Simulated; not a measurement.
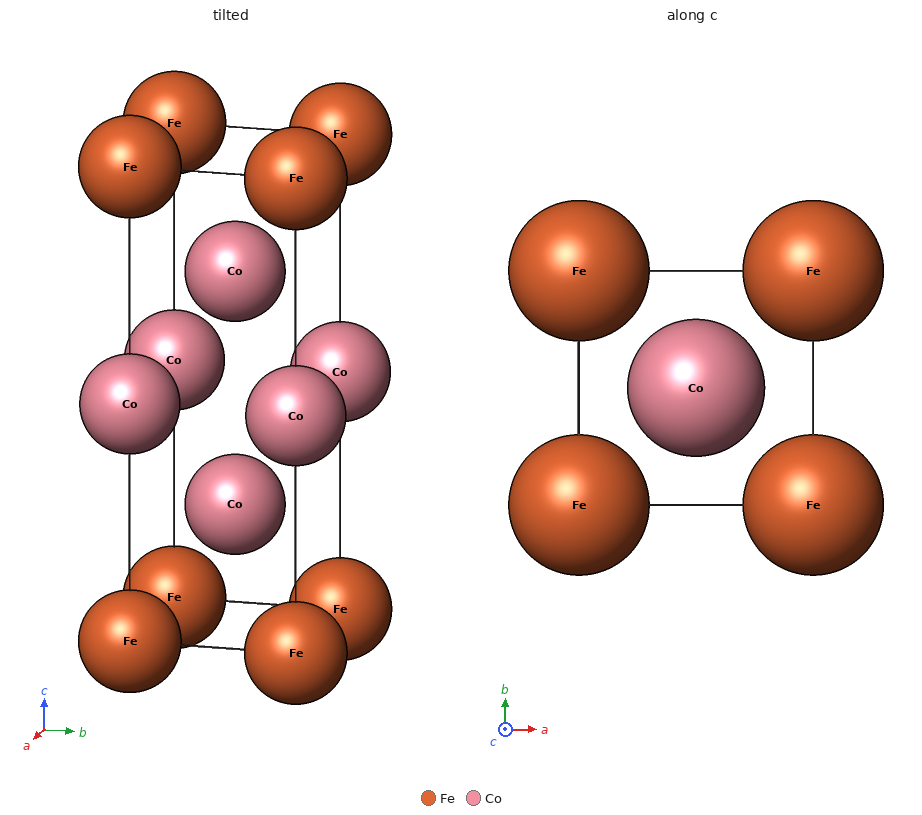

Crystal structure, spheres-only style, seen slightly off an axis and along the c axis. The edges of the conventional unit cell are marked.

- The material is FeCo3.
- It is primitive tetragonal, space group P4/mmm (No. 123).
- The cell holds 4 atoms (1 Fe, 3 Co), Z = 1.
- The Fe atoms are each bonded to eight Co and four Fe in a cuboctahedral arrangement. Co takes two kinds of site: 2h with eight Co and four Fe in a cuboctahedral arrangement; 1b with twelve Co in a cuboctahedral arrangement.

Origin of the cell: a structure listed in the Materials Project. Earlier steps of the study may have refined or changed the cell and positions. It was set up as input for a calculation with the program.
